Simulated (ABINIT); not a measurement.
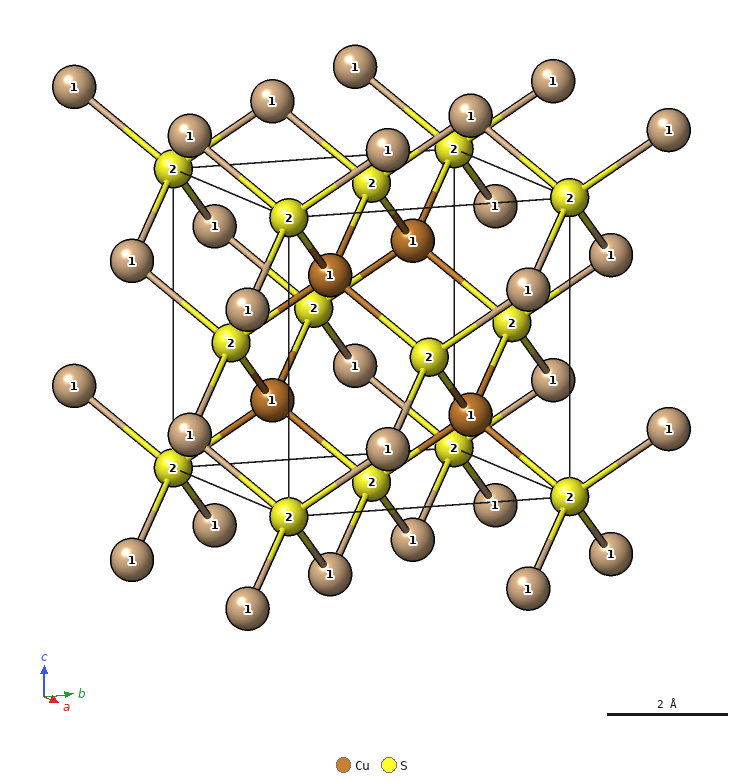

Figure 1. The structure as given in the input (ball-and-stick view of the cell 4 times as large as that of the calculation, set on its symmetry axes, seen slightly off an axis; neighbours outside the cell are drawn fainter; atoms are numbered from 1 in the order of the input). An atom can appear more than once, as a periodic image. Near neighbours in the periodic cell (some may lie outside the picture): Cu has 4 S at 2.20 Å; S has 4 Cu at 2.20 Å.

CuS: positron calculation (part 1 of 2)

CuS (F-43m, 2 atoms in the cell), computed with Kohn-Sham DFT of a periodic cell, LDA, JTH PAW LDA v2.0, no spin polarisation (ABINIT 10.8.3).

The structure derives from a Materials Project entry.

## Input
```
ndtset 2

pp_dirpath "./"
pseudos "Cu.LDA_PW-JTH.xml, S.LDA_PW-JTH.xml"

acell 3*1.0 Angstrom
rprim
     0.0000000000     2.5352257900     2.5352257900
     2.5352257900     0.0000000000     2.5352257900
     2.5352257900     2.5352257900     0.0000000000
ntypat 2
znucl 29 16
natom 2
typat 1 2
chkprim 0
chksymtnons 0
tolsym 1.0e-6
xred
            3/4            3/4            3/4
            0.0            0.0            0.0

ecut 26.0
pawecutdg 48.0
ecutsm 0.5

ixc 7

nstep 80

iomode 3
prteig 0
prtebands 0
prtwf 0

kptopt1 1
ngkpt1 6 6 6
nshiftk1 1
shiftk1 0.0 0.0 0.0
nband1 17
occopt1 3
tsmear1 0.00183747
tolvrs1 1.0e-10
prtden1 1

positron2 1
ixcpositron2 11
getden2 1
kptopt2 0
nkpt2 1
kpt2 0.0 0.0 0.0
nband2 1
occopt2 2
occ2 1.0
posocc2 1.0
toldfe2 1.0e-7
nline2 10
nnsclo2 2
optforces2 0
optstress2 0
prtden2 0
```

Machine: 1 thread of Arm Neoverse V1, 24 GiB of memory available, shared host.

Launched with:
```bash
abinit run.abi > log 2>&1
```

## Log
```
.Version 10.8.3 of ABINIT
 DATASET    1 : space group F-4 3 m (#216); Bravais cF (face-center cubic)
================================================================================
 Values of the parameters that define the memory need for DATASET  1.
     intxc =       0    ionmov =       0      iscf =      17    lmnmax =      18
     lnmax =       6     mgfft =      32  mpssoang =       3    mqgrid =    3001
     natom =       2  nloc_mem =       2    nspden =       1   nspinor =       1
    nsppol =       1      nsym =      24    n1xccc =       1    ntypat =       2
    occopt =       3   xclevel =       1
       mpw =        1400          nfft =       32768          nkpt =          16
 PAW method is used; the additional fine FFT grid is defined by:
   mgfftf=        45    nfftf =     91125
================================================================================
================================================================================

 DATASET    2 : space group F-4 3 m (#216); Bravais cF (face-center cubic)
================================================================================
 Values of the parameters that define the memory need for DATASET  2.
     intxc =       0    ionmov =       0      iscf =      17    lmnmax =      18
     lnmax =       6     mgfft =      32  mpssoang =       3    mqgrid =    3001
     natom =       2  nloc_mem =       2    nspden =       1   nspinor =       1
    nsppol =       1      nsym =      24    n1xccc =       1    ntypat =       2
    occopt =       2   xclevel =       1
       mpw =         706          nfft =       32768          nkpt =           1
 PAW method is used; the additional fine FFT grid is defined by:
   mgfftf=        45    nfftf =     91125
================================================================================
================================================================================

--------------------------------------------------------------------------------
------------- Echo of variables that govern the present computation ------------
--------------------------------------------------------------------------------
 -outvars: echo values of preprocessed input variables --------
            acell      1.8897261259E+00  1.8897261259E+00  1.8897261259E+00 Bohr
              amu      6.35460000E+01  3.20660000E+01
          chkprim           0
      chksymtnons           0
             ecut      2.60000000E+01 Hartree
           ecutsm      5.00000000E-01 Hartree
           getden1          0
           getden2          1
              ixc           7
      ixcpositron1          1
      ixcpositron2         11
           jdtset        1    2
           kptopt1          1
           kptopt2          0
         kptrlatt        6    0    0      0    6    0      0    0    6
          kptrlen1     4.06519853E+01
          kptrlen2     3.00000000E+01
            natom           2
            nband1         17
            nband2          1
           ndtset           2
            ngfft          32      32      32
          ngfftdg          45      45      45
             nkpt1         16
             nkpt2          1
            nline1          4
            nline2         10
           nnsclo1          0
           nnsclo2          2
            nstep          80
             nsym          24
           ntypat           2
           occopt1          3
           occopt2          2
        optforces1          2
        optforces2          0
        optstress1          1
        optstress2          0
        pawecutdg      4.80000000E+01 Hartree
         positron1          0
         positron2          1
           prtden1          1
           prtden2          0
        prtebands           0
           prteig           0
            prtwf           0
            rprim      0.0000000000E+00  2.5352257900E+00  2.5352257900E+00
                       2.5352257900E+00  0.0000000000E+00  2.5352257900E+00
                       2.5352257900E+00  2.5352257900E+00  0.0000000000E+00
           shiftk1     0.00000000E+00  0.00000000E+00  0.00000000E+00
           shiftk2     5.00000000E-01  5.00000000E-01  5.00000000E-01
          spgroup         216
           toldfe1     0.00000000E+00 Hartree
           toldfe2     1.00000000E-07 Hartree
           tolsym      1.00000000E-06
           tolvrs1     1.00000000E-10
           tolvrs2     0.00000000E+00
           tsmear1     1.83747000E-03 Hartree
           tsmear2     1.00000000E-02 Hartree
            typat      1  2
           useylm           1
           xangst      3.8028386850E+00  3.8028386850E+00  3.8028386850E+00
                       0.0000000000E+00  0.0000000000E+00  0.0000000000E+00
            xcart      7.1863236157E+00  7.1863236157E+00  7.1863236157E+00
                       0.0000000000E+00  0.0000000000E+00  0.0000000000E+00
             xred      7.5000000000E-01  7.5000000000E-01  7.5000000000E-01
                       0.0000000000E+00  0.0000000000E+00  0.0000000000E+00
            znucl       29.00000   16.00000

================================================================================

 chkinp: Checking input parameters for consistency, jdtset=   1.

 chkinp: Checking input parameters for consistency, jdtset=   2.

================================================================================
== DATASET  1 ==================================================================

--- !DatasetInfo
iteration_state: {dtset: 1, }
dimensions: {natom: 2, nkpt: 16, mband: 17, nsppol: 1, nspinor: 1, nspden: 1, mpw: 1400, }
cutoff_energies: {ecut:  26.0, pawecutdg:  48.0, }
electrons: {nelect:   2.50000000E+01, charge:   0.00000000E+00, occopt:   3.00000000E+00, tsmear:   1.83747000E-03, }
meta: {optdriver: 0, ionmov: 0, optcell: 0, iscf: 17, paral_kgb: 0, }
...

 Exchange-correlation functional for the present dataset will be:
  LDA: Perdew-Wang 92 LSD fit to Ceperley-Alder data - ixc=7
  J.P.Perdew and Y.Wang, PRB 45, 13244 (1992)

 Real(R)+Recip(G) space primitive vectors, cartesian coordinates (Bohr,Bohr^-1):
 R(1)=  0.0000000  4.7908824  4.7908824  G(1)= -0.1043649  0.1043649  0.1043649
 R(2)=  4.7908824  0.0000000  4.7908824  G(2)=  0.1043649 -0.1043649  0.1043649
 R(3)=  4.7908824  4.7908824  0.0000000  G(3)=  0.1043649  0.1043649 -0.1043649
 Unit cell volume ucvol=  2.1992598E+02 bohr^3
 Angles (23,13,12)=  6.00000000E+01  6.00000000E+01  6.00000000E+01 degrees

 Coarse grid specifications (used for wave-functions):

 getcut: wavevector=  0.0000  0.0000  0.0000  ngfft=  32  32  32
         ecut(hartree)=     26.000   => boxcut(ratio)=   2.05763

 Fine grid specifications (used for densities):

 getcut: wavevector=  0.0000  0.0000  0.0000  ngfft=  45  45  45
         ecut(hartree)=     48.000   => boxcut(ratio)=   2.08227

--- Pseudopotential description ------------------------------------------------
- pspini: atom type   1  psp file is ./Cu.LDA_PW-JTH.xml
 Pseudopotential format is: paw10
 basis_size (lnmax)=  6 (lmn_size= 18), orbitals=   0   0   1   1   2   2
 Spheres core radius: rc_sph= 2.00090475
 Shapefunction is SIN type: shapef(r)=[sin(pi*r/rshp)/(pi*r/rshp)]**2
 Radius for shape functions =  1.80603571
 Compensation charge density is not taken into account in XC energy/potential

- pspini: atom type   2  psp file is ./S.LDA_PW-JTH.xml
 Pseudopotential format is: paw10
 basis_size (lnmax)=  4 (lmn_size=  8), orbitals=   0   0   1   1
 Spheres core radius: rc_sph= 1.90380259
 Shapefunction is SIN type: shapef(r)=[sin(pi*r/rshp)/(pi*r/rshp)]**2
 Radius for shape functions =  1.40128485
 Compensation charge density is not taken into account in XC energy/potential

   9.78987421E+02                                ecore*ucvol(ha*bohr**3)
--------------------------------------------------------------------------------

================================================================================

--- !BeginCycle
iteration_state: {dtset: 1, }
solver: {iscf: 17, nstep: 80, nline: 4, wfoptalg: 10, }
tolerances: {tolvrs: 1.00E-10, }
...

     iter   Etot(hartree)      deltaE(h)  residm     nres2
 ETOT  1  -207.35646920532    -2.074E+02 3.242E+01 3.741E+01
 ETOT  2  -208.63922863157    -1.283E+00 9.814E-02 6.734E+01
 ETOT  3  -208.48556462825     1.537E-01 1.031E-01 1.043E+00
 ETOT  4  -208.48861608055    -3.051E-03 4.096E-02 1.559E-01
 ETOT  5  -208.48874420558    -1.281E-04 5.482E-03 3.708E-02
 ETOT  6  -208.48872852715     1.568E-05 7.820E-03 1.304E-02
 ETOT  7  -208.48872015449     8.373E-06 3.502E-03 3.296E-03
 ETOT  8  -208.48871726066     2.894E-06 2.296E-03 1.611E-03
 ETOT  9  -208.48871571969     1.541E-06 7.884E-04 2.826E-04
 ETOT 10  -208.48871553153     1.882E-07 4.841E-04 1.606E-05
 ETOT 11  -208.48871561284    -8.132E-08 1.546E-04 1.306E-05
 ETOT 12  -208.48871560705     5.796E-09 9.436E-05 9.178E-06
 ETOT 13  -208.48871558848     1.856E-08 3.746E-05 2.415E-06
 ETOT 14  -208.48871558318     5.303E-09 3.034E-05 2.412E-07
 ETOT 15  -208.48871558275     4.322E-10 2.243E-05 2.462E-08
 ETOT 16  -208.48871558282    -7.498E-11 1.806E-05 4.194E-08
 ETOT 17  -208.48871558276     6.474E-11 1.340E-05 2.019E-08
 ETOT 18  -208.48871558275     8.299E-12 1.074E-05 1.608E-08
 ETOT 19  -208.48871558271     3.627E-11 7.989E-06 2.281E-09
 ETOT 20  -208.48871558271     1.421E-13 6.386E-06 2.934E-11

 At SCF step   20       nres2   =  2.93E-11 < tolvrs=  1.00E-10 =>converged.

 Cartesian components of stress tensor (hartree/bohr^3)
  sigma(1 1)=  1.21605479E-06  sigma(3 2)=  0.00000000E+00
  sigma(2 2)=  1.21605479E-06  sigma(3 1)=  0.00000000E+00
  sigma(3 3)=  1.21605479E-06  sigma(2 1)=  0.00000000E+00

--- !ResultsGS
iteration_state: {dtset: 1, }
comment   : Summary of ground state results
lattice_vectors:
- [  0.0000000,   4.7908824,   4.7908824, ]
- [  4.7908824,   0.0000000,   4.7908824, ]
- [  4.7908824,   4.7908824,   0.0000000, ]
lattice_lengths: [   6.77533,    6.77533,    6.77533, ]
lattice_angles: [ 60.000,  60.000,  60.000, ] # degrees, (23, 13, 12)
lattice_volume:   2.1992598E+02
convergence: {deltae:  1.421E-13, res2:  2.934E-11, residm:  6.386E-06, diffor: null, }
etotal    :  -2.08488716E+02
entropy   :   0.00000000E+00
fermie    :   1.94749323E-01
cartesian_stress_tensor: # hartree/bohr^3
- [  1.21605479E-06,   0.00000000E+00,   0.00000000E+00, ]
- [  0.00000000E+00,   1.21605479E-06,   0.00000000E+00, ]
- [  0.00000000E+00,   0.00000000E+00,   1.21605479E-06, ]
pressure_GPa:  -3.5778E-02
xred      :
- [  7.5000E-01,   7.5000E-01,   7.5000E-01, Cu]
- [  0.0000E+00,   0.0000E+00,   0.0000E+00,  S]
cartesian_forces: # hartree/bohr
- [ -4.39090109E-31,  -4.39090109E-31,   1.31727033E-30, ]
- [  4.39090109E-31,   4.39090109E-31,  -1.31727033E-30, ]
force_length_stats: {min:   1.45629714E-30, max:   1.45629714E-30, mean:   1.45629714E-30, }
...

 Integrated electronic density in atomic spheres:
 ------------------------------------------------
 Atom  Sphere_radius  Integrated_density
    1        2.00090         17.42057285
    2        1.90380          3.60364190
```

The ABINIT run behind this (2 atoms in its input) took 19 s on one thread of Arm Neoverse V1. The machine was shared, so the time is rough.
